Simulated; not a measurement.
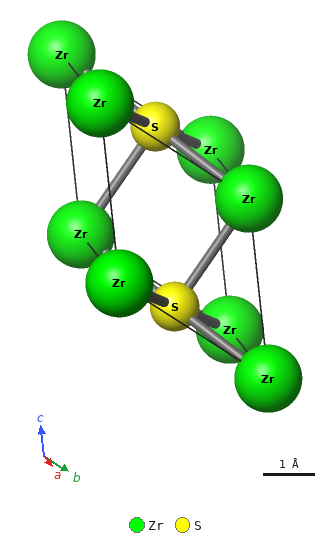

Fig. 1: The structure (ball-and-stick view of the cell of the calculation, seen slightly off an axis). An atom can appear more than once, as a periodic image. Near neighbours in the periodic cell (some may lie outside the picture): Zr has 6 S at 2.61 Å; S has 6 Zr at 2.61 Å.

**Single-point calculation, with input and output: ZrS**

ZrS (2 atoms in the cell), computed with DFT, PBE, plane waves, PAW, no spin polarisation.

The structure derives from an entry of the Crystallography Open Database.

## Input
```yaml
crystal:
  lattice:
    - [3.6971220908, 0.0, 0.0]
    - [0.0, 3.6971220908, 0.0]
    - [-1.8485610454, -1.8485610454, 2.6142601013]
  atoms:
    - { symbol: Zr, position: [0.0, 0.0, 0.0] }
    - { symbol: S, position: [0.5, 0.5, 0.0] }
kpoints:
  mp_grid: { grid: [9, 9, 13] }
hamiltonian:
  xc: pbe
scf:
  occupations: { method: tetrahedron_uncorrected }
  mixing: { algorithm: broyden, beta: 0.05 }
output:
  forces: true
  eigenvalues: true
  stress: true
accuracy: low
```

Machine: 4 threads of Intel Xeon @ 2.90GHz (Ice Lake), 192 GiB of memory available, shared host.

Launch command:
```bash
dft run input.yaml --threads 4 --pin off --max-ram 10240MiB --backend cpu --events-out ev --progress --plain --runs-dir out
```

## The program's output
```
Warning: crystal.symmetry: narrowed to the stabiliser of the k-point mesh — unitary ops 48 → 4; excluded 44 operations that carry a point of the 9×9×13 mesh (shift [0, 0, 0]) off the mesh (the run samples exactly the mesh kpoints.mp_grid names, as under crystal.symmetry.detect: false, and its converged state has the mesh's symmetry, not the crystal's; ε∞, the Born charges and the force constants of a linear response (`dielectric:` by the response, `phonons.method: dfpt`) are averaged over those of the crystal's operations that the state keeps within a tolerance, where `mesh_tensors`, `unaveraged_element` or `gamma_mean_max_change_ev_ang2` stands beside them; a row that `dielectric.field_direction` solves alone is averaged likewise, with nothing beside; a Γ-centred mesh of equal divisions is mapped onto itself by every operation and keeps the whole group, as does a half-shifted one under kpoints.further_shifts: images)
Engine: dft, x86_64-unknown-linux-gnu
Pseudopotentials: kind: paw
Pseudopotential: Zr, paw, valence charge 12, recommended cutoff 420 eV (normal), Zr.paw
Pseudopotential: S, paw, valence charge 6, recommended cutoff 420 eV (normal), S.paw
Functional definition: PBE
  parameter kappa = 0.804
  parameter beta = 0.06672455060314922
  exchange = pbe_x(kappa = kappa, mu = beta*pi^2/3)
  correlation = pbe_c(beta = beta)
Crystal: 2 atoms, lattice volume = 35.734 Å³
Basis set: ecut = 420 eV, 725 PW (Γ), exchange–correlation on 50×50×50 points (8 copies of the dense FFT grid, shifted against one another)
Bands: 13, of which v1, the nominal top of the filled ones, is band 9 counted from 1 (8 counted from 0)
Symmetry: 4 space group operations
k-points: 295 of 1053
Non-local potential: Zr, projectors of the file, l = 0: 3, l = 1: 2, l = 2: 2, l = 3: 2
Non-local potential: S, projectors of the file, l = 0: 2, l = 1: 2, l = 2: 2
PAW form: soft (Blöchl's): semilocal exchange-correlation on the pseudo side does not see the compensation charge
PAW one-centre angular grid: Zr, 590 points (default); XC on 64 Gauss nodes
PAW one-centre angular grid: S, 110 points (default); XC on 64 Gauss nodes
Initial density: superposition of atomic densities (neutral atoms: chi_scale 0, normalization atom), corrected by the library's trained network
Initial wavefunctions: pseudopotential atomic-orbital guess
Functional: x = pbe(κ = 0.804, μ = 0.2195149727645171), c = pbe(β = 0.06672455060314922)
SCF iter   1: F=—  HF=-5088.610725 eV  |F-HF|=—  |Δ(HF+E_count)|=         —  Δρ=2.42e-3  dr2=1.31e-3  ethr=1.77e-3  ⟨swp⟩=6.3  Hψ=48311  notcnv=0
automatic band count: the SCF goes on with 17 bands, as 13 were too few: the levels above may hold too much charge
preconditioner: auto → Kerker (q_TF=auto, 2.434 Å⁻¹)  [metal: no gap  n_scr=14 (ndim 8)  ℏωp=19.6 eV  f_vac=0.000]
SCF iter   2: F=—  HF=-5088.609047 eV  |F-HF|=—  |Δ(HF+E_count)|=   1.68e-3  Δρ=2.28e-3  dr2=1.27e-3  ethr=7.26e-6  ⟨swp⟩=2.1  Hψ=9774  notcnv=0  defer=623  κ⁻¹=1.0e0(r=1)
SCF iter   3: F=—  HF=-5088.608932 eV  |F-HF|=—  |Δ(HF+E_count)|=   1.15e-4  Δρ=2.21e-3  dr2=1.19e-3  ethr=7.07e-6  ⟨swp⟩=1.0  Hψ=4270  notcnv=0  defer=626  κ⁻¹=2.0e-2(r=2)
SCF iter   4: F=—  HF=-5088.608465 eV  |F-HF|=—  |Δ(HF+E_count)|=   4.67e-4  Δρ=4.74e-4  dr2=8.40e-5  ethr=6.62e-6  ⟨swp⟩=3.0  Hψ=8227  notcnv=0  defer=637  κ⁻¹=7.5e-6(r=3)
SCF iter   5: F=—  HF=-5088.608464 eV  |F-HF|=—  |Δ(HF+E_count)|=   9.78e-7  Δρ=4.58e-4  dr2=8.00e-5  ethr=4.67e-7  ⟨swp⟩=1.0  Hψ=4270  notcnv=0  defer=736  κ⁻¹=7.2e-6(r=4)
SCF iter   6: F=—  HF=-5088.608457 eV  |F-HF|=—  |Δ(HF+E_count)|=   6.86e-6  Δρ=1.29e-4  dr2=3.16e-6  ethr=4.44e-7  ⟨swp⟩=2.0  Hψ=7058  notcnv=0  defer=741  κ⁻¹=4.5e-7(r=5)
SCF iter   7: F=—  HF=-5088.608456 eV  |F-HF|=—  |Δ(HF+E_count)|=   1.10e-6  Δρ=1.33e-4  dr2=2.66e-6  ethr=1.75e-8  ⟨swp⟩=1.0  Hψ=4277  notcnv=0  defer=745  κ⁻¹=3.5e-7(r=6)
SCF iter   8: F=—  HF=-5088.608461 eV  |F-HF|=—  |Δ(HF+E_count)|=   4.98e-6  Δρ=2.54e-5  dr2=2.54e-7  ethr=1.48e-8  ⟨swp⟩=2.0  Hψ=7065  notcnv=0  defer=748  κ⁻¹=1.6e-7(r=7)
SCF iter   9: F=—  HF=-5088.608461 eV  |F-HF|=—  |Δ(HF+E_count)|=   2.74e-7  Δρ=2.52e-5  dr2=1.22e-7  ethr=5.56e-10  ⟨swp⟩=5.8  Hψ=18968  notcnv=0  κ⁻¹=6.1e-8(r=8)
SCF iter  10: F=-5088.608461 eV  HF=-5088.608461 eV  |F-HF|=1.04e-8  |Δ(HF+E_count)|=   3.61e-7  Δρ=7.16e-6  dr2=1.49e-8  ethr=5.56e-10  ⟨swp⟩=4.0  Hψ=12983  notcnv=0
SCF 1 converged in 10 iterations: F = -5088.608461 eV  dr2 = 1.49e-8
  greatest PAW one-centre occupation: 0.996 electrons in one spin orbital (limit 2), on the Zr atom at site 0 (counted from 0), in its partial waves of l = 0
```

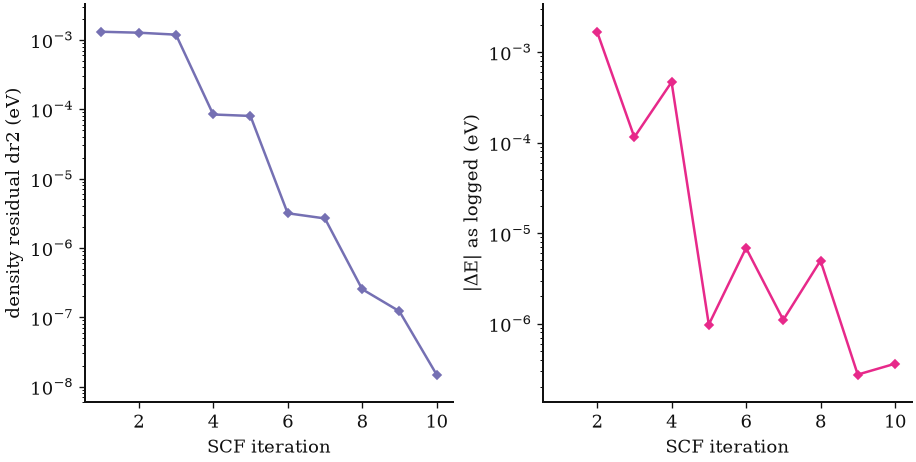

Fig. 2: Convergence of the self-consistent field: density residual dr2 and size of the energy change against the SCF iteration. The residual falls at every step.

```
SCF converged after 10 iterations
Stability not checked: this state was not tested for a lower state beside it, because the mixer in use, unlike msr1, does not test its closes by its own steps (another_mixer; see scf.mixing.algorithm and scf.lower_state_search)
Free energy (F): -5088.608461 eV
Harris-Foulkes:  -5088.608461 eV  (|F-HF|=1.04e-8)
Internal energy: -5088.608190 eV  (E = F + TS)
E sigma→0 (E₀):  -5088.608461 eV
Entropy (-TS):   -0.000271 eV (-0.135 meV/atom)
Fermi energy:    14.787037 eV
--- Per-component energies (eV) ---
  E_band       = -69.072935
  E_kinetic    = 445.079659
  E_local      = -691.841122  (includes V_loc(G=0)·N_el)
  E_nonlocal   = 107.768203
  E_hartree    = 218.455094
  E_xc         = -261.131691
  E_vxc        = -281.707031  (∫ρ·V_xc dr)
  E_paw        = -3554.425236  (= ΣΔE_a)
  E_vpaw       = -85.284134  (= ΣTr[D̂ρ^β])
  E_aug_tail   = 0.000027  (compensation charges beyond the density's cutoff)
  E_ewald      = -1352.513125
  E_smearing   = -0.000271  (= −TS)
  E_closure    = 0.000000  (closes the sum)
  Σ components = -5088.608461   (vs F -5088.608461, Δ=0.00e0)
--- Forces (eV/Å), atoms counted from 1 ---
  atom   1  Zr     0.00000000    -0.00000000     0.00000000
  atom   2  S      0.00000000     0.00000000     0.00000000
  max |Σ_I F_I| component: 1.58e-30 eV/Å
--- Stress (GPa, compression-positive) ---
        0.508191       0.001772      -0.009408
        0.001772       0.508191      -0.009408
       -0.009408      -0.009408       0.259576
  P = ⅓ Tr σ = 0.4253 GPa (4.253 kbar)
--- Band table (eV; the first three rows and the last of 295) ---
  k-point 0: bands = ["-35.1711", "-13.1401", "-13.1390", "-13.1376", "-1.1094", "11.2555", "11.2559", "11.2567", "13.4368", "13.4378", "13.4382", "14.1183", "14.1201", "16.7712", "22.0124", "27.0006", "27.0014"]
  k-point 1: bands = ["-35.1690", "-13.1606", "-13.1455", "-13.1440", "-1.0097", "10.4212", "11.0525", "11.0536", "13.2663", "13.8470", "13.8480", "14.1789", "14.8467", "17.2926", "22.3524", "26.3372", "26.3380"]
  k-point 2: bands = ["-35.1632", "-13.2147", "-13.1633", "-13.1619", "-0.7549", "9.1767", "10.7099", "10.7109", "12.8410", "14.3470", "14.7703", "14.7714", "15.6892", "18.9153", "23.2316", "25.0944", "25.0951"]
  k-point 294: bands = ["-35.1350", "-13.4130", "-13.2654", "-13.2467", "-0.2058", "8.5362", "9.7943", "10.1239", "11.8421", "15.6691", "17.0967", "17.1605", "17.6591", "18.4539", "22.9846", "25.3484", "26.1134"]
```

## Summary

```tsv
quantity	value
outcome	converged
space group (tolerance 0.01 Å)	Fm-3m (225)
electrons treated	18
free energy	−5088.6085 eV
Fermi energy	14.787 eV
gap on the k-point mesh	none (metallic)
pressure	0.43 GPa
largest force (length of the vector)	under 0.001 eV/Å
wall time	5.1 s (CPU time 18 s)
peak memory	0.51 GiB
```

Settings chosen away from the usual ones: accuracy set to low; scf.mixing.algorithm set to broyden; scf.mixing.beta set to 0.05; scf.occupations.width removed; scf.occupations.method set to tetrahedron_uncorrected (from gaussian); basis.ecutwfc removed. These settings are looser than, or depart from, a standard set-up, so the numbers are not reference values for this system. The program warns: the k-point mesh lowers the symmetry that the run can use. The input asks for low accuracy.
